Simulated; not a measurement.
# As_F (0) in a 54-atom cell of LiF (Fm-3m), part 2 of 2

How does the lattice of LiF (Fm-3m) respond to As_F at charge 0, and which states lie at the filling edge? The model is a cell of 54 host atoms with 1 F taken out and 1 As put in.

Plane-wave PAW DFT, PBEsol; relaxation and single points of a defect supercell.

So far: Set-up; Geometry, PBEsol.

## Step 3: Single point

Level of this step: plane-wave PAW DFT, PBEsol; single point of a neutral defect supercell on the structure relaxed with PBEsol; PAW set soft_1.

Defect states can disperse in a cell of this size, so the energy is taken again at a 2×2×2 shifted mesh, on the relaxed structure. This run also reports how far each state near the gap is spread, and the spin density at the nuclei.

The sampling is now a 2×2×2 shifted mesh.

The input, q0_M2.point/input.yaml:

```yaml
crystal:
  checkpoint: "../q0_M2.relax.run"
  host: checkpoint
basis:
  ecutwfc: 420
  xc_grid: 2
hamiltonian:
  xc: pbesol
  pseudopotentials: { kind: paw, paw: { folder: soft_1 }, xc_functional: pbe }
kpoints:
  mp_grid: { grid: [2, 2, 2], shift: [0.5, 0.5, 0.5] }
magnetization:
  spin_polarized: true
  initial_magnetization: 2
  spin_locking: { lock_magnetization: hard }
scf:
  occupations: { method: fermi_dirac, width: 0.01 }
  max_iter: 60
output:
  forces: true
  eigenvalues: true
  charged_corrections:
    epsilon: 2.09
    static_epsilon: 9.46
    defect_position: [0.5, 0.5, 0.5]
  eigenstates: { localisation: true }
  populations: true
  efg: {}
  band_densities: [{ bands: [v1, v1] }, { bands: [c1, c1] }]
  write_density: true
  write_potential: true
  volumetric_format: npy
  elf: true
checkpoint:
  read: "../q0_M2.relax.run"
  write: "../q0_M2.point.run"
  compress: false
  write_wavefunctions: false
  write_every: 100000
```

On the command line:

```bash
> dft run input.yaml --threads 4 --pin off --max-ram 7536MiB --backend cpu --events-out ev --progress --plain --runs-dir out
```

Numbers of over 12 decimals in the logs are rounded to 6 here.

Log:

```text
[...]
crystal.checkpoint: the structure is that of <dir>, a `relax` run, at its step 8: its result, under pbesol at a charge of 0 e; 54 atoms read, 0 with a starting moment; crystal.structure_sha256 for this input is
[...]
Crystal: 54 atoms, lattice volume = 434.138 Å³
Basis set: ecut = 420 eV, 8441 PW (Γ), exchange–correlation on 120×120×120 points (8 copies of the dense FFT grid, shifted against one another)
Bands: 194, of which v1, the nominal top of the filled ones, is band 139 counted from 1 (138 counted from 0)
Symmetry: 1 space group operations
[...]
k-points: 4 of 8 (time reversal used)
[...]
Stability of the state it starts from, as read at its close in the collinear treatment: not read negative (Ritz values of 1 − χ₀K, real part plus size of imaginary part, from 1.0 to 1.6, by its mixing steps under no symmetry); [...]
Starting moments: Σ|m| = 2 μB on 54 of 54 sites; this step starts from the density that it was given
[...]
iter 1 solved again at ethr=9.02e-7 eV; its pass at ethr=3.10e-3 eV (dr2=2.51e-3 eV) is discarded
[...]
SCF iter   7: F=-31181.189180 eV  HF=-31181.189180 eV  |F-HF|=5.75e-10  |Δ(HF+E_count)|=   8.60e-9  Δρ=5.36e-7 (↑5.36e-7 ↓3.87e-7)  dr2=2.78e-9  dr2_m=1.61e-10  M=2.000 μB ∫|m|=2.060 μB  ethr=8.96e-12  ⟨swp⟩=6.4  Hψ=6417  notcnv=0
SCF 1 converged in 7 iterations: F = -31181.189180 eV  dr2 = 2.78e-9
[...]
SCF converged after 7 iterations
[...]
Magnetization: 2.0000 μB (140.0000 up, 138.0000 down)
Absolute magnetization: 2.0537 μB (∫|ρ↑−ρ↓|, with the PAW one-centre terms)
[...]
Per-site moments (μB) at R_I (Å): [(2.9217944326629552e-5, 0.802830), (0.000504749, 0.820413), (0.000637676, 0.804472), [... 51 left out ...]
Free energy (F): -31181.189180 eV
[...]
Internal energy: -31181.189180 eV  (E = F + TS)
E sigma→0 (E₀):  -31181.189180 eV
Fermi energy:    6.362333 (↑ 8.274755, ↓ 6.362333) eV
[...]
--- Forces (eV/Å), atoms counted from 1 ---
  atom   1  Li     0.00041233     0.00088022     0.00152240
  atom   2  F     -0.00256001     0.00047758     0.00024198
  [... 9 atoms left out ...]
  atom  12  F     -0.01318023    -0.00005745     0.01346593
  [... 3 atoms left out ...]
  atom  16  F     -0.01497364     0.01277622     0.00101275
  [... 11 atoms left out ...]
  atom  28  As     0.00214261    -0.00293352    -0.00316373
  atom  29  Li     0.00520041     0.00547763    -0.00590474
  [... 2 atoms left out ...]
  atom  32  F     -0.00096359     0.01450609    -0.01698358
  atom  33  Li     0.00739972     0.00015826     0.01046796
  [... 1 atom left out ...]
  atom  35  Li     0.00225259    -0.00422296    -0.00392989
  [... 9 atoms left out ...]
  atom  45  Li    -0.00179096     0.00716966     0.01130858
  [... 1 atom left out ...]
  atom  47  Li    -0.00811578    -0.00037004    -0.00724588
  [... 3 atoms left out ...]
  atom  51  Li    -0.00537548    -0.00211725     0.00200742
  [... 3 atoms left out ...]
  max |Σ_I F_I| component: 2.53e-7 eV/Å
--- PAW observables at the nuclei: V_zz in 10²¹ V/m², potentials from the cell's mean, atoms counted from 1 ---
  [... 22 lines on atoms farther from the defect left out ...]
  atom  12  F  V_zz =    +0.836197   η = 0.4441   by run symmetry: allowed
            electrostatic potential = -735.285505 V   contact ρ = 3115.373160 e/Å³   contact ρ_s (e/Å³): all electrons +0.424055, valence +0.503367
  [... 6 lines on atoms farther from the defect left out ...]
  atom  16  F  V_zz =    +0.831629   η = 0.4468   by run symmetry: allowed
[...]
atom  28  As V_zz =   -56.577653   η = 0.0005   by run symmetry: allowed
[...]
atom  29  Li V_zz =    -0.141513   η = 0.1840   by run symmetry: allowed
[...]
atom  32  F  V_zz =    +0.828180   η = 0.4401   by run symmetry: allowed
[...]
atom  33  Li V_zz =    -0.141918   η = 0.2092   by run symmetry: allowed
[...]
atom  35  Li V_zz =    -0.140663   η = 0.1844   by run symmetry: allowed
[...]
atom  45  Li V_zz =    -0.141446   η = 0.2023   by run symmetry: allowed
[...]
atom  47  Li V_zz =    -0.141099   η = 0.2044   by run symmetry: allowed
[...]
atom  51  Li V_zz =    -0.139461   η = 0.1757   by run symmetry: allowed
[...]
--- Band table (eV; the first three rows and the last of 8) ---
[...]
[... further k-points left out ...]
--- Löwdin populations: 54 sites ---
  site symbol       q [e]    m [muB]
     0     Li      2.2191     0.0003
     1      F      7.7191     0.0007
  [... 9 atoms left out ...]
    11      F      7.7054     0.0294
  [... 3 atoms left out ...]
    15      F      7.7053     0.0295
  [... 11 atoms left out ...]
    27     As     15.6880     1.6784
    28     Li      2.2415     0.0101
  [... 2 atoms left out ...]
    31      F      7.7053     0.0295
    32     Li      2.2415     0.0101
  [... 1 atom left out ...]
    34     Li      2.2415     0.0101
  [... 9 atoms left out ...]
    44     Li      2.2415     0.0101
  [... 1 atom left out ...]
    46     Li      2.2415     0.0101
  [... 3 atoms left out ...]
    50     Li      2.2415     0.0101
  [... 3 atoms left out ...]
  spilling = 0.005827 (of n_electrons = 278.000000)
--- Band densities, each state counted as filled ---
  window                                       electrons  max residual (eV)  cut levels
  bands: [v1, v1]                    1.000000 + 1.000000             9.2e-5           2
  bands: [c1, c1]                    1.000000 + 1.000000             9.0e-5           1
```

It took 55 s on 4 threads of Arm Neoverse V2, shared host; peak memory 2 GiB; 3.4 min of CPU time.

Under PBEsol at a 2×2×2 shifted mesh the largest force component on this structure is 0.02 eV/Å.

States next to the filling edge at the first k-point, on the run's own zero (eigenstates.tsv). The participation number counts the atoms that a state is spread over, of 54; bands count from 0.

```csv
spin,band,energy (eV),occupation,participation,largest share on,share
down,132,1.327,1.00,13.1,F44,0.11
down,133,1.334,1.00,12.7,F30,0.14
down,134,1.336,1.00,12.7,F34,0.15
down,135,1.359,1.00,10.7,F2,0.14
down,136,1.361,1.00,10.5,F40,0.14
down,137,6.135,1.00,3.5,As28,0.51
down,138,6.758,0.00,3.3,As28,0.53
down,139,6.758,0.00,3.3,As28,0.53
down,140,10.947,0.00,51.2,F14,0.02
down,141,11.893,0.00,48.0,F2,0.03
down,142,11.984,0.00,45.6,Li27,0.03
up,134,1.320,1.00,14.4,F54,0.11
up,135,1.326,1.00,23.7,F8,0.06
up,136,1.327,1.00,20.1,F34,0.09
up,137,5.311,1.00,3.3,As28,0.53
up,138,5.312,1.00,3.3,As28,0.53
up,139,5.596,1.00,3.5,As28,0.52
up,140,10.933,0.00,51.4,F14,0.02
up,141,11.829,0.00,45.4,As28,0.03
up,142,11.964,0.00,45.1,Li27,0.03
up,143,12.003,0.00,38.1,As28,0.05
up,144,12.005,0.00,38.2,As28,0.05
```

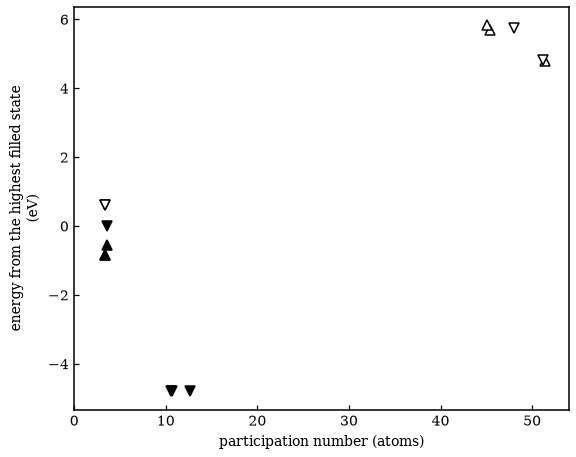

States next to the filling edge at the first k-point: energy against spread. Filled marks are occupied, open marks empty; triangles up and down are the spins.

Under PBEsol at the first k-point of a 2×2×2 shifted mesh, the highest filled state is spin down, spread over 4 of 54 atoms, and the lowest empty one, 0.62 eV above it, is spin down, spread over 3 of 54 atoms.

Valence electrons by atom (Löwdin), nearest atoms first, with the excess over far atoms of the same element, which can also hold differences between inequivalent host sites (the log counts sites from 0):

```csv
atom,distance from the centre (Å),electrons,excess
As28,0.01,15.688,-
Li33,2.28,2.241,0.022
Li29,2.29,2.242,0.022
Li45,2.29,2.242,0.022
Li51,2.29,2.242,0.022
Li35,2.29,2.242,0.022
Li47,2.30,2.242,0.022
F16,2.88,7.705,-0.014
```

The largest moments in the atoms' spheres: As28 0.63, F40 0.03, F44 0.03, F24 0.03, F16 0.03, F32 0.03 μB.

Contact couplings A = (2/3) μ0 ge μB gN μN ρs / (2S h), for each element's most abundant magnetic isotope:

```csv
atom,isotope,distance from the centre (Å),contact spin density (e/Å³),A (MHz)
F40,19F,2.89,0.425,132.5
F24,19F,2.89,0.425,132.5
F16,19F,2.88,0.425,132.4
F44,19F,2.89,0.425,132.3
F32,19F,2.88,0.424,132.2
F12,19F,2.89,0.424,132.2
As28,75As,0.01,-1.66,-94.6
F46,19F,2.96,0.0658,20.5
F26,19F,2.95,0.0657,20.5
F30,19F,2.97,0.0654,20.4
```

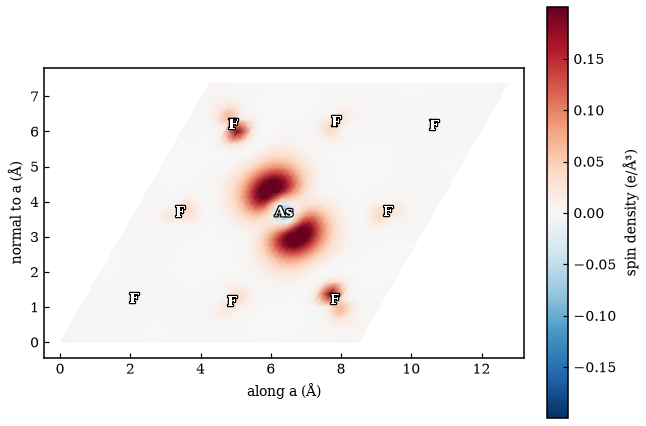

Spin density in the ac plane at fractional y = 0.500, through the centre, with atoms of F and As within 0.45 Å of it.

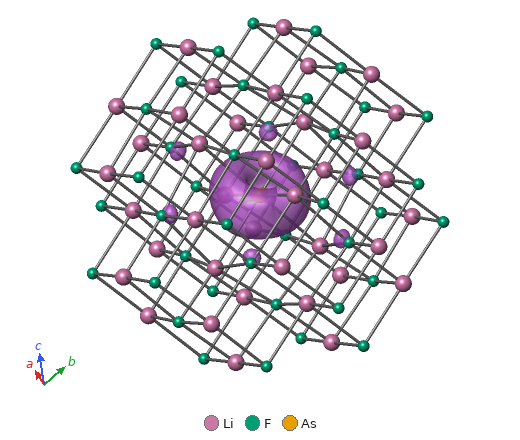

Surface of spin density = 0.093 e/Å³, which holds about 50 % of the integral of its size. Atoms within 5.5 Å of the centre are drawn.

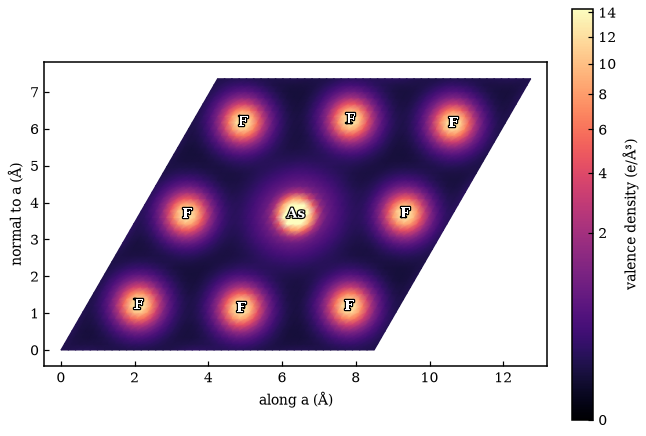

Valence density in the ac plane at fractional y = 0.500, through the centre, with atoms of F and As within 0.45 Å of it. It is the smooth field of the valence electrons, not physical close to the nuclei. The colour scale is stretched toward low values.

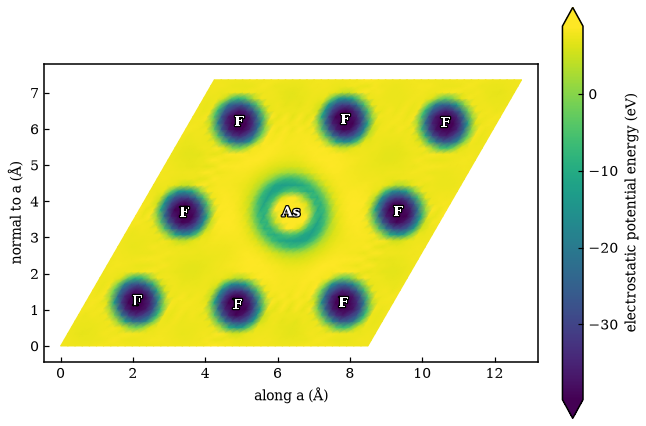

Electrostatic potential energy in the ac plane at fractional y = 0.500, through the centre, with atoms of F and As within 0.45 Å of it. With pseudopotentials it is smooth inside the atoms' cores, unlike the true potential.

From the caveats of place-levels on the PBEsol run of this state at a 2×2×2 shifted mesh, each cut to its opening words:

- charge 0 (2 μB): its alignment with the host at atomic sites is doubtful: the cell is too small to show whether the defect's potential has decayed: take a larger one

## Step 4: Outcome

* charge: 0
* total moment: 2.00 μB, locked in the input
* energy gained in the first finished relaxation of this state as set up: 3.30 eV, from the randomly displaced start
* largest displacement from the ideal sites: 0.31 Å
* neighbours of As28: Li 2.29, Li 2.29, Li 2.29, Li 2.29, Li 2.29, Li 2.29 Å
* move of As28 off its site: 0.00 Å
* highest filled state at the first k-point: spin down, spread over 4 of 54 atoms
* lowest empty state at the first k-point: 0.62 eV above it, spin down, spread over 3 of 54 atoms
* largest contact hyperfine coupling: 133 MHz (19F, F40)

What this shows: At charge 0 the cell relaxes by 3.30 eV from its start (a figure that depends in part on that start) in its first finished relaxation; after the last one (PBEsol) atoms stand up to 0.31 Å from the ideal sites; at the first k-point the highest filled state is spread over 4 of 54 atoms and the lowest empty one lies 0.62 eV above it. place-levels (PBEsol) holds charge 0 at 2 μB (lowest) and 0 μB (0.58 eV over the lowest), and puts (+1/0) at 4.25 eV and (0/−1) at 5.60 eV above the valence top, with a gap of 9.06 eV. The energy fell by 3.296 eV from the randomly displaced start; against the sites as typed, Li47 ends farthest off, by 0.31 Å, once the mean shift is taken out. What this leaves open: the images are only 8.5 Å apart; PBEsol makes the gap too small and tends to spread out bound carriers.

[Logs are printed without paths, hosts, clocks, repeated set-up lines and the standing remarks that a program may print on its own settings, such as how far it seeks lower states.]

[Hosts, paths, dates, database ids (printed as entryN), source tags and the programs' standing remarks are cut or masked in the printed files.]

[A defect's name tells the site on which it was built; relaxed atoms can leave that site.]

[For some hosts the program warned that the k-mesh of the response run may be too coarse for force constants and the static dielectric constant; such warnings are not shown here.]
